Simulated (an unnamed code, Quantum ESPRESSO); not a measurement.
# SrO (Fm-3m): phonons by linear response, part 4 of 4

Wanted: phonon bands, density of states and zone-centre response of SrO (Fm-3m).

Quantum ESPRESSO 7.5; DFT LDA, scalar-relativistic, plane waves, GBRV ultrasoft pseudopotentials.

So far. Step 12 (Modes along a direction of q (1 0 0)): The field moves one mode, from 218 to 474 cm⁻¹; the others stay. Step 14 (A changed mass): The top of the path falls from 474 to 360 cm⁻¹, a ratio of 0.76; a mode of that atom alone would give 0.71.

The database entry behind the starting cell differs from later determinations by our own check (about 0.5 % short), so it need not match the best structure at ambient conditions.

## 15. Cross-check with the unnamed code

The same cell goes through another code, with its own cutoff. It uses its own PAW datasets, so the potentials differ. Its k mesh is centred on Γ.

This step: DFT LDA, scalar-relativistic, plane waves, PAW (unnamed code).

Input file input.yaml:

```yaml
crystal:
  lattice:
    - [-2.5326438231, 0.0, 2.5326438231]
    - [0.0, 2.5326438231, 2.5326438231]
    - [-2.5326438231, 2.5326438231, 0.0]
  atoms:
    - { symbol: Sr, position: [0.5, 0.5, 0.5] }
    - { symbol: O, position: [0.0, 0.0, 0.0] }
kpoints:
  mp_grid: { grid: [8, 8, 8] }
hamiltonian:
  xc: lda
scf:
  occupations: { method: fixed }
output:
  eigenvalues: true
phonons:
  method: dfpt
  dielectric: true
  rigid_motions: translations
  qmesh: [4, 4, 4]
  temperatures: { t_max: 1000, t_step: 50 }
  qpath:
    path:
      - [[0.0, 0.0, 0.0], [0.0, 0.5, 0.5], [0.0, 0.625, 0.375]]
      - [[-0.375, 0.375, 0.0], [0.0, 0.0, 0.0], [0.0, 0.5, 0.0], [-0.25, 0.5, 0.25], [0.0, 0.5, 0.5]]
    npoints: 12
```

Run with:

```bash
> dft run input.yaml --threads 2 --pin off --max-ram 4096MiB --backend cpu --events-out ev --progress --plain --runs-dir out
```

Numbers of over 12 decimals in the logs are rounded to 6 here.

The log of the run:

```text
Engine: dft, x86_64-unknown-linux-gnu
Pseudopotentials: kind: paw
Pseudopotential: Sr, paw, valence charge 10, recommended cutoff 420 eV (normal), Sr.paw
Pseudopotential: O, paw, valence charge 6, recommended cutoff 420 eV (normal), O.paw
Functional definition: SPW92
  exchange = slater_x
  correlation = pw_c
Crystal: 2 atoms, lattice volume = 32.490 Å³
Basis set: ecut = 420 eV, 609 PW (Γ), exchange–correlation on 48×48×48 points (8 copies of the dense FFT grid, shifted against one another)
Bands: 12, of which v1, the nominal top of the filled ones, is band 8 counted from 1 (7 counted from 0)
Symmetry: 48 space group operations
k-points: 59 of 512 (irreducible under 8 space group operations, time reversal used)
Non-local potential: Sr, projectors of the file, l = 0: 3, l = 1: 2, l = 2: 2
Non-local potential: O, projectors of the file, l = 0: 2, l = 1: 2, l = 2: 1
PAW form: soft (Blöchl's): semilocal exchange-correlation on the pseudo side does not see the compensation charge
PAW frozen core: Sr, regenerated for the run's functional, and the local potential with it (the file was generated under x = pbe(κ = 0.804, μ = 0.219515), c = pbe(β = 0.066725))
PAW frozen core: O, regenerated for the run's functional, and the local potential with it (the file was generated under x = pbe(κ = 0.804, μ = 0.219515), c = pbe(β = 0.066725))
PAW one-centre angular grid: Sr, 110 points (default); XC on 64 Gauss nodes
PAW one-centre angular grid: O, 110 points (default); XC on 64 Gauss nodes
Initial density: superposition of atomic densities (neutral atoms: chi_scale 0, normalization atom), corrected by the library's trained network
Initial wavefunctions: pseudopotential atomic-orbital guess
Functional: x = slater, c = lda
SCF iter   1: F=—  HF=-4002.848965 eV  |F-HF|=—  |Δ(HF+E_count)|=         —  Δρ=1.65e-2  dr2=8.98e-2  ethr=1.77e-3  ⟨swp⟩=6.1  Hψ=4640  notcnv=0  defer=109
preconditioner: auto → none  [insulator: Δε(μ)=2.842 eV  Ē_g=16.087 eV  n_scr=8 (ndim 8)  ℏωp=24.4 eV  f_vac=0.000  ε∞_Penn≈3.3]
SCF iter   2: F=—  HF=-4002.848251 eV  |F-HF|=—  |Δ(HF+E_count)|=   7.14e-4  Δρ=1.74e-2  dr2=8.16e-2  ethr=5.61e-4  ⟨swp⟩=2.1  Hψ=1559  notcnv=0  defer=114
SCF iter   3: F=—  HF=-4002.829184 eV  |F-HF|=—  |Δ(HF+E_count)|=   1.91e-2  Δρ=2.17e-3  dr2=6.36e-4  ethr=5.10e-4  ⟨swp⟩=2.0  Hψ=993  notcnv=0  defer=102
SCF iter   4: F=—  HF=-4002.828991 eV  |F-HF|=—  |Δ(HF+E_count)|=   1.93e-4  Δρ=2.74e-4  dr2=1.16e-5  ethr=3.97e-6  ⟨swp⟩=2.3  Hψ=1115  notcnv=0  defer=116
SCF iter   5: F=—  HF=-4002.828989 eV  |F-HF|=—  |Δ(HF+E_count)|=   2.03e-6  Δρ=8.04e-5  dr2=1.22e-6  ethr=7.27e-8  ⟨swp⟩=2.8  Hψ=1147  notcnv=0  defer=43
SCF iter   6: F=—  HF=-4002.828992 eV  |F-HF|=—  |Δ(HF+E_count)|=   2.81e-6  Δρ=1.85e-5  dr2=5.41e-8  ethr=7.64e-9  ⟨swp⟩=2.3  Hψ=1189  notcnv=0  defer=4
SCF iter   7: F=—  HF=-4002.828992 eV  |F-HF|=—  |Δ(HF+E_count)|=   1.21e-8  Δρ=9.52e-7  dr2=2.30e-10  ethr=3.38e-10  ⟨swp⟩=2.9  Hψ=1132  notcnv=0  defer=4
SCF iter   8: F=-4002.828992 eV  HF=-4002.828992 eV  |F-HF|=4.55e-12  |Δ(HF+E_count)|=  4.09e-11  Δρ=8.80e-8  dr2=1.96e-12  ethr=1.00e-12  ⟨swp⟩=9.3  Hψ=4843  notcnv=0
SCF 1 converged in 8 iterations: F = -4002.828992 eV  dr2 = 1.96e-12
  greatest PAW one-centre occupation: 0.987 electrons in one spin orbital (limit 2), on the Sr atom at site 0 (counted from 0), in its partial waves of l = 0
DFPT response loops at Γ: preconditioner auto → none (the input reference at scf.mixing.eps_inf says where Resta's filter doesn't serve); β = 0.50; Broyden in place of MSR1
── the response to a field inside a basis, on 8×8×8 k-points: an SCF that follows is theirs, and a resumed run solves both again ──
Bands: 9, of which v1, the nominal top of the filled ones, is band 8 counted from 1 (7 counted from 0)
k-points: 60 of 512 (irreducible under 12 space group operations)
Initial density: handed on by an earlier stage of this run
Initial wavefunctions: pseudopotential atomic-orbital guess (no wavefunctions were taken with the density)
Eigensolver: Dense (60 Hₖ)
SCF iter   1: F=—  HF=-4002.833435 eV  |F-HF|=—  |Δ(HF+E_count)|=         —  Δρ=7.56e-4  dr2=2.76e-5  ethr=1.00e-1
preconditioner: auto → none  [insulator: Δε(μ)=3.320 eV  Ē_g=13.801 eV  n_scr=8 (ndim 8)  ℏωp=24.4 eV  f_vac=0.000  ε∞_Penn≈4.1]
SCF iter   2: F=—  HF=-4002.833432 eV  |F-HF|=—  |Δ(HF+E_count)|=   3.71e-6  Δρ=3.68e-4  dr2=1.75e-5  ethr=1.73e-7
SCF iter   3: F=—  HF=-4002.833432 eV  |F-HF|=—  |Δ(HF+E_count)|=   3.35e-7  Δρ=2.62e-4  dr2=1.22e-5  ethr=1.09e-7
SCF iter   4: F=-4002.833429 eV  HF=-4002.833429 eV  |F-HF|=4.68e-9  |Δ(HF+E_count)|=   2.77e-6  Δρ=2.01e-5  dr2=4.08e-8  ethr=7.62e-8
SCF 1 converged in 4 iterations: F = -4002.833429 eV  dr2 = 4.08e-8
DFPT response loops at Γ: mixed as the last ones told, above
NSCF: frozen V_eff on 29 k-points
NSCF: frozen V_eff on 576 k-points
DFPT response loops at q = (0, 0, 0.25) (fractional): mixed as the last ones told, above
NSCF: frozen V_eff on 300 k-points
DFPT response loops at q = (0, 0, -0.5) (fractional): preconditioner auto → Resta (q_TF=auto, 2.424 Å⁻¹)  ε∞=4.4 (no band partly filled); β = 1.00, the filter's whole step (`scf.mixing.beta` (0.50) is not read by the response loops at its default; to damp them type it under 1.00, their step now; it binds the ground state too); Broyden in place of MSR1
NSCF: frozen V_eff on 328 k-points
DFPT response loops at q = (0, 0.25, 0.25) (fractional): preconditioner auto → none (the input reference at scf.mixing.eps_inf says where Resta's filter doesn't serve); β = 0.50; Broyden in place of MSR1
NSCF: frozen V_eff on 1024 k-points
DFPT response loops at q = (0, 0.25, -0.5) (fractional): mixed as the last ones told, above
NSCF: frozen V_eff on 576 k-points
DFPT response loops at q = (0, 0.25, -0.25) (fractional): mixed as the last ones told, above
NSCF: frozen V_eff on 190 k-points
DFPT response loops at q = (0, -0.5, -0.5) (fractional): preconditioner auto → Resta (q_TF=auto, 2.424 Å⁻¹)  ε∞=4.4 (no band partly filled); β = 1.00, the filter's whole step (`scf.mixing.beta` (0.50) is not read by the response loops at its default; to damp them type it under 1.00, their step now; it binds the ground state too); Broyden in place of MSR1
NSCF: frozen V_eff on 328 k-points
DFPT response loops at q = (0.25, -0.5, -0.25) (fractional): preconditioner auto → none (the input reference at scf.mixing.eps_inf says where Resta's filter doesn't serve); β = 0.50; Broyden in place of MSR1
SCF converged after 8 iterations
Free energy (F): -4002.828992 eV
Harris-Foulkes:  -4002.828992 eV  (|F-HF|=4.55e-12)
Internal energy: -4002.828992 eV  (E = F + TS)
E sigma→0 (E₀):  -4002.828992 eV
Fermi energy:    8.026887 eV
--- Per-component energies (eV) ---
  E_band       = -53.377946
  E_kinetic    = 423.116988
  E_local      = -845.364516  (includes V_loc(G=0)·N_el)
  E_nonlocal   = 256.345444
  E_hartree    = 225.231811
  E_xc         = -246.429708
  E_vxc        = -258.095678  (∫ρ·V_xc dr)
  E_paw        = -2743.944074  (= ΣΔE_a)
  E_vpaw       = -79.846326  (= ΣTr[D̂ρ^β])
  E_aug_tail   = 0.002494  (compensation charges beyond the density's cutoff)
  E_ewald      = -1072.178487
  E_core_change = 0.391057  (= ΣΔE_core)
  E_smearing   = -0.000000  (= −TS)
  E_closure    = 0.000000  (closes the sum)
  Σ components = -4002.828992   (vs F -4002.828992, Δ=0.00e0)
--- Band table (eV; the first three rows and the last of 59) ---
  k-point 0: bands = [... 4 lower, -5.5211, 8.0269, 8.0269, 8.0269, 12.1655, 14.2904, 14.2904, 14.2904]
  k-point 1: bands = [... 4 lower, -5.1800, 7.5468, 7.8136, 7.8136, 12.8905, 14.1126, 14.6134, 14.6134]
  k-point 2: bands = [... 4 lower, -4.6860, 6.6717, 7.3567, 7.3567, 14.0583, 14.4528, 15.4970, 15.4970]
  k-point 58: bands = [... 4 lower, -5.9645, 7.7131, 7.9869, 7.9869, 11.1503, 16.1830, 18.5399, 18.5914]
--- Phonons (Γ-DFPT): 2 representative perturbations + reference, on 59 of 512 k-points (Σ response iterations 6) ---
  k mesh reduced under 8 symmetry operations, with k and −k counted as one. Each operation leaves every solved perturbation unchanged. A smaller set is not considered because the run solves the response to a homogeneous field
  ASR residual: 8.039e-5 → 0.000e0 eV/Å²; symmetrization residual: 2.646e-6 eV/Å²
  ASR residual per site (eV/Å²): 3.63e-5 8.04e-5
  Γ frequencies (cm⁻¹): 0.00 0.00 0.00 215.21 215.21 215.21
  ε∞ (high-frequency dielectric tensor):
        3.875046    -0.000000    -0.000000
       -0.000000     3.875046     0.000000
       -0.000000     0.000000     3.875046
  ε⁰ (static dielectric tensor: ions relaxed, cell fixed):
       18.649864    -0.000000    -0.000000
       -0.000000    18.649864     0.000000
       -0.000000     0.000000    18.649864
  ε⁰ − ε∞ (ionic part):
       14.774818    -0.000000    -0.000000
       -0.000000    14.774818     0.000000
       -0.000000     0.000000    14.774818
  softest optical mode at Γ: 215.21 cm⁻¹; the repairs (sum rule, projections) moved no ω² at Γ by more than (1.28 cm⁻¹)²
  Born effective charges Z* (e; rows j = field, columns β = displacement):
    site 0:
         2.47238   -0.00000   -0.00000
         0.00000    2.47238   -0.00000
        -0.00000    0.00000    2.47238
    site 1:
        -2.47238    0.00000    0.00000
         0.00000   -2.47238    0.00000
         0.00000   -0.00000   -2.47238
  Z* charge neutrality: 1.928e-3 e pre-enforcement
  solved inside a basis spanned on kpoints, on 8×8×8 k-points, its susceptibility summed on 12×12×12: ε∞ is read to err by 9.9e-3, Z* by 1.2e-2 e (field_mesh: kpoints solves on kpoints); Z* is corrected for what the basis lacks
  optical modes at Γ without the LO–TO term, one row a degenerate level:
      ω (cm⁻¹)  modes    IR ((D/Å)²/amu)
        215.21      3            31.2722
  optical modes at Γ + LO–TO along q̂ = [1.0000, 0.0000, 0.0000]:
      ω (cm⁻¹)  modes    IR ((D/Å)²/amu)
        215.21      2            20.8481
        472.13      1            10.4241
  optical modes at Γ + LO–TO along q̂ = [0.0000, 1.0000, 0.0000]:
      ω (cm⁻¹)  modes    IR ((D/Å)²/amu)
        215.21      2            20.8481
        472.13      1            10.4241
  optical modes at Γ + LO–TO along q̂ = [0.0000, 0.0000, 1.0000]:
      ω (cm⁻¹)  modes    IR ((D/Å)²/amu)
        215.21      2            20.8481
        472.13      1            10.4241
--- Phonons (arbitrary-q DFPT): 8 irreducible q on the 4×4×4 mesh ---
  q = [0.0000, 0.0000, 0.0000] (star 1, of the zone-centre solve; hermiticity 2.30e-6, symmetrization 1.10e-14): -0.00 -0.00 0.00 215.21 215.21 215.21
  q = [0.0000, 0.0000, 0.2500] (star 8, 2 solved perturbations on 288 of 512 k-point pairs; hermiticity 3.62e-7, symmetrization 1.90e-8): 84.39 84.39 155.84 253.09 253.09 458.27
  q = [0.0000, 0.0000, -0.5000] (star 4, 2 solved perturbations on 150 of 512 k-point pairs; hermiticity 3.20e-8, symmetrization 1.70e-8): 110.64 110.64 234.67 285.41 285.41 436.27
  q = [0.0000, 0.2500, 0.2500] (star 6, 4 solved perturbations in 528 linear systems a pass and spin channel, the states on 164 of 512 k-point pairs; hermiticity 3.03e-7, symmetrization 1.06e-8): 91.40 91.40 162.73 236.94 236.94 416.18
  q = [0.0000, 0.2500, -0.5000] (star 24, 4 solved perturbations in 1600 linear systems a pass and spin channel, the states on 512 of 512 k-point pairs; hermiticity 3.38e-7, symmetrization 5.52e-8): 120.55 144.39 200.42 264.35 284.78 375.13
  q = [0.0000, 0.2500, -0.2500] (star 12, 4 solved perturbations in 904 linear systems a pass and spin channel, the states on 288 of 512 k-point pairs; hermiticity 3.86e-7, symmetrization 9.46e-9): 110.34 140.24 194.40 266.99 280.15 413.14
  q = [0.0000, -0.5000, -0.5000] (star 3, 4 solved perturbations in 308 linear systems a pass and spin channel, the states on 95 of 512 k-point pairs; hermiticity 2.72e-7, symmetrization 6.37e-9): 126.09 126.09 197.50 242.08 242.08 310.53
  q = [0.2500, -0.5000, -0.2500] (star 6, 4 solved perturbations in 502 linear systems a pass and spin channel, the states on 164 of 512 k-point pairs; hermiticity 3.02e-7, symmetrization 2.42e-8): 151.32 171.13 171.13 283.10 283.10 326.31
  sum rule: each row above includes the acoustic sum rule's correction from the zone centre's row sums; it moved no ω² by more than (1.17 cm⁻¹)²
  mesh force constants: q→R imaginary residual 1.42e-18; ASR residual 8.039e-5 → 0.000e0 eV/Å²; symmetrization residual 1.066e-14 eV/Å²
  interpolated dispersion: 75 rows × 6 modes
  density of states and harmonic sums: on the 24×24×24 q-mesh, interpolated from the force constants of a 4×4×4 supercell (with the dipole–dipole term)
  largest difference from the sums on the solved wave vectors: F 1.02e-2 eV, S 1.42e-5 and C_V 3.98e-6 eV/K
  zero-point energy: 0.084139 eV/cell   skipped modes (ω ≤ 0): 3   left out of the sums: 3.62e-5 of the cell's modes: C_V's classical limit lies that fraction below 3 k_B per atom; for a crystal, a wire or a layer, F and S can be off by more, and a phonons.interpolated_qmesh denser along its periods is the remedy for the sampling
```

The job ended after 62 s (2 threads of AMD EPYC 9R14 (Zen 4), shared host; peak memory 0.83 GiB; 1.9 min of CPU time).

Numbers from this step:

| Property | Result |
| --- | --- |
| gap on the k-mesh | 3.123 eV |
| sum-rule residual before enforcement | 8.04e-5 eV/Å² |
| miss of the charge sum rule | 0.001928 e |
| estimated error of the dielectric tensor | 0.009883 |
| estimated error of the Born charges | 0.01227 e |
| mean frequency | 226.2 cm⁻¹ |
| Debye temperature (second moment) | 459 K |
| logarithmic mean frequency | 203.5 cm⁻¹ |
| highest optical zone-centre mode (no LO-TO term) | 215.2 cm⁻¹ |
| lowest optical zone-centre mode | 215.2 cm⁻¹ |
| mean high-frequency dielectric constant | 3.875 |
| largest Born charge in size (third of the trace) | 2.472 e |
| mean static dielectric constant | 18.65 |
| highest mode moved by the LO-TO term | 472.1 cm⁻¹ |

Transverse modes. Infrared lines, with heights relative to the strongest:

| position (cm⁻¹) | label | IR intensity ((D/Å)²/amu), degenerate modes summed, relative |
| --- | --- | --- |
| 215 | T1u | 100 |

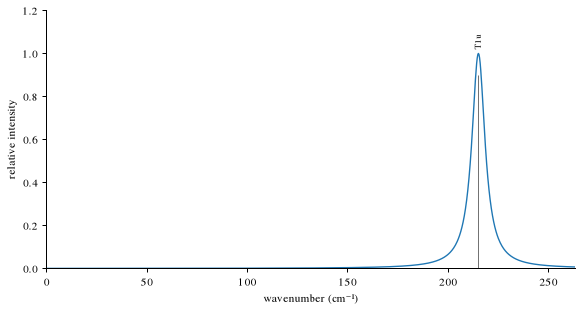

The infrared spectrum, broadened with Lorentzians of width 8 cm⁻¹; bars mark the lines.

## 16. The two compared: QE GBRV and the unnamed code, PAW

Worked out from the results:

| Item | Value |
| --- | --- |
| root-mean-square difference | 1.39 cm⁻¹ |
| largest difference | 2.37 cm⁻¹ |
| root-mean-square difference on the path | 1.5 cm⁻¹ |
| largest difference on the path | 2.6 cm⁻¹ |

The 12 of 45 modes that differ most. Frequencies side by side:

| q (reciprocal lattice) | mode | QE GBRV (cm⁻¹) | unnamed code, PAW (cm⁻¹) |
| --- | --- | --- | --- |
| 0 0 0 | 4 | 217.6 | 215.2 |
| 0 0 0 | 5 | 217.6 | 215.2 |
| 0 0 0 | 6 | 217.6 | 215.2 |
| 0 0 0.25 | 4 | 255 | 253.1 |
| 0 0 0.25 | 5 | 255 | 253.1 |
| 0 0.25 0.25 | 4 | 239.2 | 236.9 |
| 0 0.25 0.25 | 5 | 239.2 | 236.9 |
| 0 0.25 -0.5 | 4 | 266.3 | 264.4 |
| 0 0.25 -0.25 | 4 | 269 | 267 |
| 0 -0.5 -0.5 | 4 | 244.4 | 242.1 |
| 0 -0.5 -0.5 | 5 | 244.4 | 242.1 |
| 0.25 -0.5 -0.25 | 4 | 284.9 | 283.1 |

The two runs side by side. Further quantities:

| quantity | QE GBRV | unnamed code, PAW |
| --- | --- | --- |
| mean ε∞ | 3.873 | 3.875 |
| largest Born charge in size (e; the first before, the second after the charge sum rule) | 2.476 | 2.472 |

The interpolated bands of the two lie on top of each other.

At the solved wavevectors the largest difference (acoustic modes at Γ apart) is 0.5 % of the highest mode.

## 17. Outcome

```json
{
 "space group after relaxation": "Fm-3m",
 "volume per atom": "16.2 Å³",
 "gap on the k-mesh": "3.13 eV",
 "highest optical zone-centre mode (no LO-TO term)": "217.8 cm⁻¹",
 "highest mode moved by the LO-TO term": "473.7 cm⁻¹",
 "mean high-frequency dielectric constant": "3.87",
 "largest Born charge in size (third of the trace)": "2.48 e",
 "mean static dielectric constant": "18.3",
 "q mesh": "4×4×4",
 "lowest mode on the q mesh (acoustic ones at the zone centre apart)": "84.7 cm⁻¹",
 "zero-point energy per atom": "42.3 meV",
 "heat capacity at 300 K": "22.3 J/(mol atoms K)",
 "vibrational entropy at 300 K": "26.8 J/(mol atoms K)",
 "imaginary modes on the q mesh": "none",
 "largest difference from the unnamed code, PAW": "2.37 cm⁻¹"
}
```

What this shows: SrO (Fm-3m) is dynamically stable on the 4×4×4 mesh; its spectrum reaches 474 cm⁻¹. At the LDA level the optical modes of SrO (Fm-3m) at the zone centre (no LO-TO term) lie at 218 cm⁻¹. Along the directions run, the highest mode that the macroscopic field moves lies at 474 cm⁻¹. Lattice motion raises the mean dielectric constant from 3.873 to 18.33. The Born charge of O is -2.476 e against a formal charge of -2, somewhat above it. The Lyddane-Sachs-Teller relation holds: (ωLO/ωTO)² is 4.73 and ε₀/ε∞ is 4.73. QE GBRV and the unnamed code, PAW differ by 1.4 cm⁻¹ in the root mean square and by 2.4 cm⁻¹ at most, 0.5 % of the highest mode compared (acoustic modes at Γ left out; ph.x's values are those before the sum rule); the two use different potentials, and the cell was not relaxed for the second set. These are harmonic frequencies at zero temperature: anharmonic shifts and linewidths and thermal expansion are left out. The LDA runs differ in the fit of the correlation energy, Perdew-Zunger in some and Perdew-Wang in others.

[Host names and launcher messages were left out of these logs when they were recorded.]

[Logs are printed without paths, hosts, clocks, repeated set-up lines and the standing remarks that a program may print on its own settings, such as how far it seeks lower states.]

[Hosts, paths, dates, database ids (printed as entryN), source tags and the programs' standing remarks are cut or masked in the printed files.]
